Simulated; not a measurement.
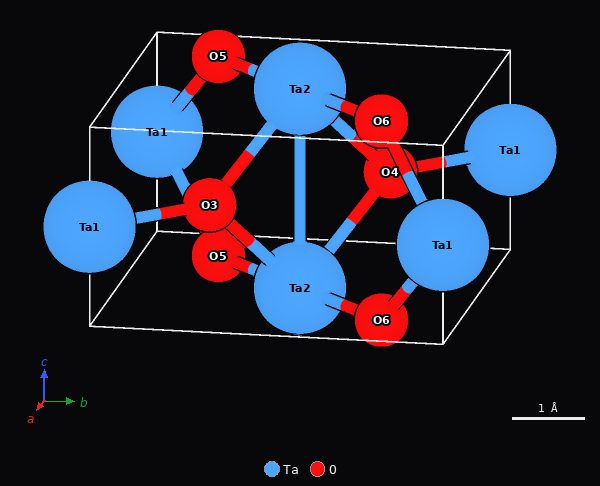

Figure 1. The structure as given in the input (ball-and-stick view of the cell of the calculation, seen slightly off an axis; atoms are numbered from 1 in the order of the input). Near neighbours in the crystal (not all of them lie inside the picture): Ta has 6 O at 2.02 to 2.09 Å and 2 Ta at 2.88 Å; O has 3 Ta at 2.02 to 2.09 Å.

**Single-point calculation of TaO2**

The run: single-point calculation of TaO2 (6 atoms in the cell). Method and program: DFT LDA, scalar-relativistic, plane waves, PAW, no spin polarisation.

The structure derives from a Materials Project entry. It belongs to a series of runs on one base structure; here: functional: LDA. Figures and captions count atoms from 1; the log counts them from 0 in places.

## The input
```yaml
crystal:
  lattice:
    - [5.007146, 0.0, 0.0]
    - [0.0, 5.007146, 0.0]
    - [0.0, 0.0, 2.876101]
  atoms:
    - { symbol: Ta, position: [0.0, 0.0, 0.5] }
    - { symbol: Ta, position: [0.5, 0.5, 0.0] }
    - { symbol: O, position: [0.714724, 0.285276, 0.5] }
    - { symbol: O, position: [0.285276, 0.714724, 0.5] }
    - { symbol: O, position: [0.214724, 0.214724, 0.0] }
    - { symbol: O, position: [0.785276, 0.785276, 0.0] }
basis:
  ecutwfc: 420
kpoints:
  mp_grid: { grid: [8, 8, 12] }
hamiltonian:
  xc: lda
scf:
  occupations: { method: gaussian, width: 0.1 }
output:
  forces: true
  stress: true
  eigenvalues: true
  write_density: true
  write_potential: true
  elf: true
  volumetric_format: npy
```

Launch command:
```bash
dft run input.yaml --threads 1 --pin off --max-ram 2560MiB --backend cpu --events-out ev --progress --plain --runs-dir out
```

## Output
```
Engine: dft, aarch64-unknown-linux-gnu
Pseudopotentials: kind: paw
Pseudopotential: Ta, paw, valence charge 13, recommended cutoff 420 eV (normal), Ta.paw
Pseudopotential: O, paw, valence charge 6, recommended cutoff 420 eV (normal), O.paw
Functional definition: SPW92
  exchange = slater_x
  correlation = pw_c
Crystal: 6 atoms, lattice volume = 72.108 Å³
Basis set: ecut = 420 eV, 1413 PW (Γ)
Bands: 31, of which v1, the nominal top of the filled ones, is band 25 counted from 1 (24 counted from 0)
Symmetry: 16 space group operations
Space group: P42/mnm (ITA 136), of the structure as read, at distance tolerance 4.2e-5 Å
k-points: 105 of 768
Non-local potential: Ta, projectors of the file, l = 0: 3, l = 1: 2, l = 2: 2, l = 3: 1
Non-local potential: O, projectors of the file, l = 0: 2, l = 1: 2, l = 2: 1
PAW form: soft (Blöchl's): semilocal exchange-correlation on the pseudo side does not see the compensation charge
PAW frozen core: Ta, regenerated for the run's functional, and the local potential with it (the file was generated under x = pbe(κ = 0.804, μ = 0.2195149727645171), c = pbe(β = 0.06672455060314922))
PAW frozen core: O, regenerated for the run's functional, and the local potential with it (the file was generated under x = pbe(κ = 0.804, μ = 0.2195149727645171), c = pbe(β = 0.06672455060314922))
PAW one-centre angular grid: Ta, 590 points (default); XC on 64 Gauss nodes
PAW one-centre angular grid: O, 110 points (default); XC on 64 Gauss nodes
Initial density: superposition of atomic densities (neutral atoms: chi_scale 0, normalization atom), corrected by the library's trained network
Initial wavefunctions: pseudopotential atomic-orbital guess
Functional: x = slater, c = lda
SCF iter   1: F=—  HF=-21592.171119 eV  |F-HF|=—  |Δ(HF+E_count)|=         —  Δρ=1.91e-2  dr2=2.28e-1  ethr=1.77e-3  ⟨swp⟩=5.4  Hψ=13790  notcnv=0  defer=3
preconditioner: auto → LDOS  [metal: Δε(μ)=0.016 eV  Ē_g=10.946 eV  σ=0.100 eV  W_gap=0.09  n_scr=22 (ndim 8)  ℏωp=25.5 eV  f_vac=0.040  D(μ)=3.38/eV (n_scr^D=38)  β→1.0]
SCF iter   2: F=—  HF=-21592.138540 eV  |F-HF|=—  |Δ(HF+E_count)|=   3.26e-2  Δρ=1.34e-2  dr2=7.52e-2  ethr=4.56e-4  ⟨swp⟩=2.0  Hψ=6293  notcnv=0  defer=105
SCF iter   3: F=—  HF=-21592.117943 eV  |F-HF|=—  |Δ(HF+E_count)|=   2.06e-2  Δρ=1.45e-3  dr2=1.37e-3  ethr=1.50e-4  ⟨swp⟩=2.0  Hψ=5425  notcnv=0  defer=105
SCF iter   4: F=—  HF=-21592.117688 eV  |F-HF|=—  |Δ(HF+E_count)|=   2.55e-4  Δρ=2.64e-4  dr2=5.37e-5  ethr=2.74e-6  ⟨swp⟩=2.0  Hψ=4377  notcnv=0  defer=105
SCF iter   5: F=—  HF=-21592.117673 eV  |F-HF|=—  |Δ(HF+E_count)|=   1.45e-5  Δρ=6.15e-5  dr2=1.42e-6  ethr=1.07e-7  ⟨swp⟩=2.3  Hψ=5049  notcnv=0  defer=105
SCF iter   6: F=-21592.117673 eV  HF=-21592.117673 eV  |F-HF|=6.08e-9  |Δ(HF+E_count)|=   3.09e-7  Δρ=9.62e-6  dr2=3.19e-8  ethr=2.00e-10  ⟨swp⟩=14.4  Hψ=25618  notcnv=0
SCF 1 converged in 6 iterations: F = -21592.117673 eV  dr2 = 3.19e-8
  greatest PAW one-centre occupation: 1.000 electrons in one spin orbital (limit 2), on the Ta atom at site 1 (counted from 0), in its partial waves of l = 0
```

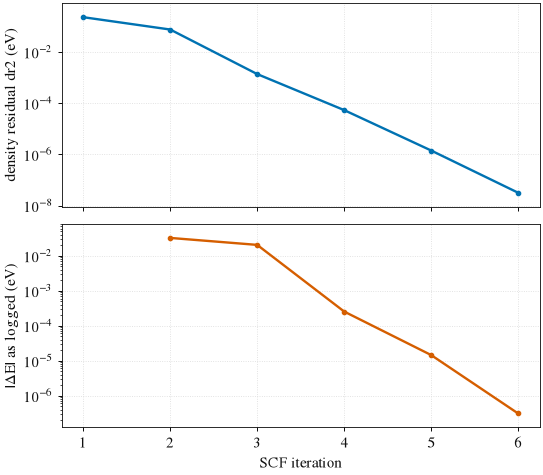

Figure 2. Convergence of the self-consistent field: density residual dr2 and size of the energy change against the SCF iteration. The residual falls at every step.

```
SCF converged after 6 iterations
Free energy (F): -21592.117673 eV
Harris-Foulkes:  -21592.117673 eV  (|F-HF|=6.08e-9)
Internal energy: -21592.100688 eV  (E = F + TS)
E sigma→0 (E₀):  -21592.109181 eV
Entropy (-TS):   -0.016986 eV (-2.831 meV/atom)
Fermi energy:    12.826107 eV
--- Per-component energies (eV) ---
  E_band       = -370.350319
  E_kinetic    = 1423.664314
  E_local      = -2885.726769  (includes V_loc(G=0)·N_el)
  E_nonlocal   = 238.676078
  E_hartree    = 1006.595217
  E_xc         = -720.539748
  E_vxc        = -776.987013  (∫ρ·V_xc dr)
  E_paw        = -16886.293283  (= ΣΔE_a)
  E_vpaw       = -383.173773  (= ΣTr[D̂ρ^β])
  E_aug_tail   = 0.010550  (compensation charges beyond the density's cutoff)
  E_ewald      = -3769.392539
  E_core_change = 0.905492  (= ΣΔE_core)
  E_smearing   = -0.016986  (= −TS)
  E_closure    = 0.000000  (closes the sum)
  Σ components = -21592.117673   (vs F -21592.117673, Δ=0.00e0)
--- Forces (eV/Å), atoms counted from 1 ---
  atom   1  Ta     0.00000000    -0.00000000     0.00000000
  atom   2  Ta     0.00000000     0.00000000     0.00000000
  atom   3  O     -0.18985950     0.18985950     0.00000000
  atom   4  O      0.18985950    -0.18985950     0.00000000
  atom   5  O     -0.18985950    -0.18985950     0.00000000
  atom   6  O      0.18985950     0.18985950     0.00000000
  max |Σ_I F_I| component: 2.78e-17 eV/Å
--- Stress (GPa, compression-positive) ---
      -13.995512       0.000000       0.000000
        0.000000     -13.995512       0.000000
        0.000000       0.000000     -13.979715
  P = ⅓ Tr σ = -13.9902 GPa (-139.902 kbar)
--- Band table (eV; the first three rows and the last of 105) ---
  k-point 0: bands = ["-56.7502", "-56.7457", "-23.5240", "-23.5240", "-23.2220", "-23.2220", "-22.8815", "-22.8546", "-7.9108", "-6.9944", "-6.0391", "-6.0391", "3.5548", "4.1435", "4.8082", "6.9029", "6.9029", "7.3102", "7.3102", "8.5385", "8.9885", "8.9885", "9.2573", "9.7725", "11.0971", "11.4783", "13.2308", "14.5200", "14.5200", "15.6127", "16.8063"]
  k-point 1: bands = ["-56.7468", "-56.7424", "-23.5165", "-23.5165", "-23.2122", "-23.2122", "-22.9437", "-22.9184", "-7.8282", "-6.9390", "-6.0751", "-6.0751", "3.7132", "4.2593", "4.8959", "6.5098", "6.5098", "7.6667", "7.6667", "8.1913", "8.8914", "8.8914", "8.8995", "9.7463", "11.3942", "11.7396", "13.2128", "14.3671", "14.3671", "15.9400", "16.8100"]
  k-point 2: bands = ["-56.7375", "-56.7335", "-23.4962", "-23.4962", "-23.1848", "-23.1848", "-23.1107", "-23.0894", "-7.5997", "-6.7917", "-6.1748", "-6.1748", "4.1469", "4.5652", "5.1559", "6.0478", "6.0478", "7.4260", "8.0257", "8.0257", "8.1022", "8.5891", "8.5891", "9.6375", "12.1152", "12.4324", "13.1915", "14.1174", "14.1174", "16.5380", "16.7462"]
  k-point 104: bands = ["-56.6980", "-56.6980", "-23.7474", "-23.7474", "-23.4165", "-23.4165", "-23.0668", "-23.0668", "-6.6545", "-6.6545", "-6.3541", "-6.3541", "5.1483", "5.1483", "5.3028", "5.3028", "6.1661", "6.1661", "6.3802", "6.3802", "8.3356", "8.3356", "9.0905", "9.0905", "13.4601", "13.4601", "13.9063", "13.9063", "17.0002", "17.0002", "18.7787"]
```

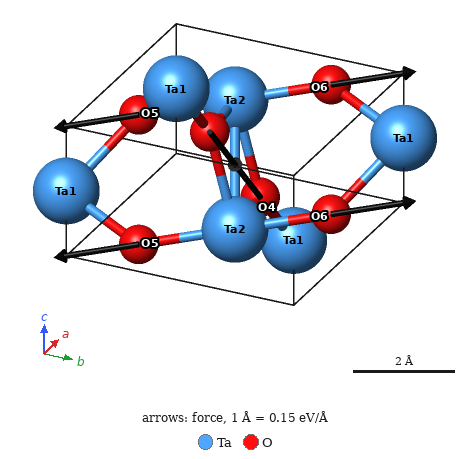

Figure 3. Forces on the atoms as black arrows (ball-and-stick view of the cell of the calculation, seen at an oblique angle; atoms are numbered from 1 in the order of the input). The largest act on all 4 O atoms (0.27 eV/Å). The geometry is not a stationary point of this energy.

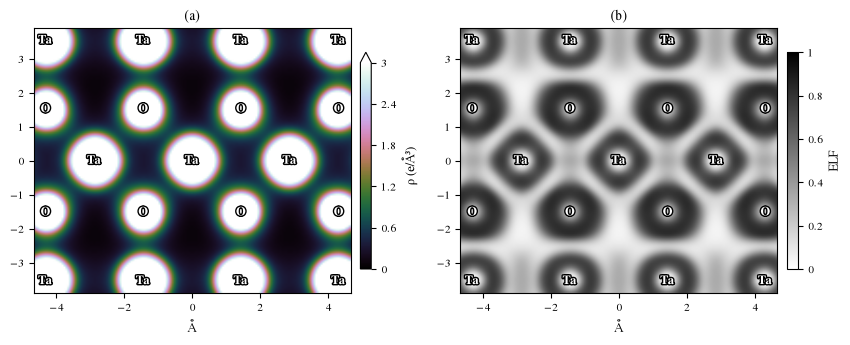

Figure 4. (a) valence electron density; (b) ELF on the (11̄0) plane of the conventional cell. Ta–O (2.02 Å): ρ is about 0.82 e/Å³ halfway; the ELF peaks at about 0.85 in the valence shell of O, 0.6 Å from its nucleus, and drops to about 0.20 between the two atoms; no shared pair; the contact is polar. Ta–Ta (2.88 Å): the density is about 0.32 e/Å³ at the midpoint; the ELF is about 0.35 at the midpoint (no shared electron pair). Ta–O (2.09 Å): ρ is about 0.67 e/Å³ halfway; the ELF peaks at about 0.80 in the valence shell of O, 0.6 Å from its nucleus, and drops to about 0.15 between the two atoms; a polar contact without a shared pair, in a metal. Away from the nuclei the density in this plane falls to 0.08 e/Å³ at its lowest. The strong features right at Ta lie inside the PAW spheres (semicore, d or f shells) and say nothing about bonding. The fields are those of the smooth PAW valence density.

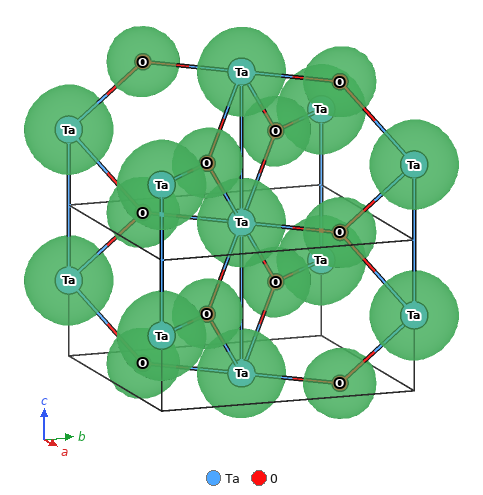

Figure 5. Isosurface of the valence electron density at 1.5 e/Å³ (green), seen slightly off an axis. Sticks mark near contacts. The outline is the cell set on symmetry axes. At this value the density breaks into separate islands; it holds about 60 % of the electrons treated as valence (semicore included). It is pinched off along the Ta–O (2.02 Å), Ta–Ta (2.88 Å) and Ta–O (2.09 Å) contacts. On the grid the lowest density along these lines, outside the cores, is 0.79 e/Å³ (Ta–O, 2.02 Å), 0.32 e/Å³ (Ta–Ta, 2.88 Å) and 0.65 e/Å³ (Ta–O, 2.09 Å).

## Summary

```tsv
quantity	value
outcome	converged
space group (tolerance 0.01 Å)	P4₂/mnm (136)
electrons treated	50
free energy	−21592.1177 eV
Fermi energy	12.826 eV
gap on the k-point mesh	none (metallic)
pressure	−13.99 GPa
largest force (length of the vector)	0.269 eV/Å
hardware	1 thread of Arm Neoverse V1, 24 GiB of memory available, shared host
wall time	17 s
peak memory	0.43 GiB
```

## Notes

Spin–orbit coupling is left out, which matters for Ta. The cell is under a tension of 14.0 GPa at this level, so it is not at its equilibrium volume.
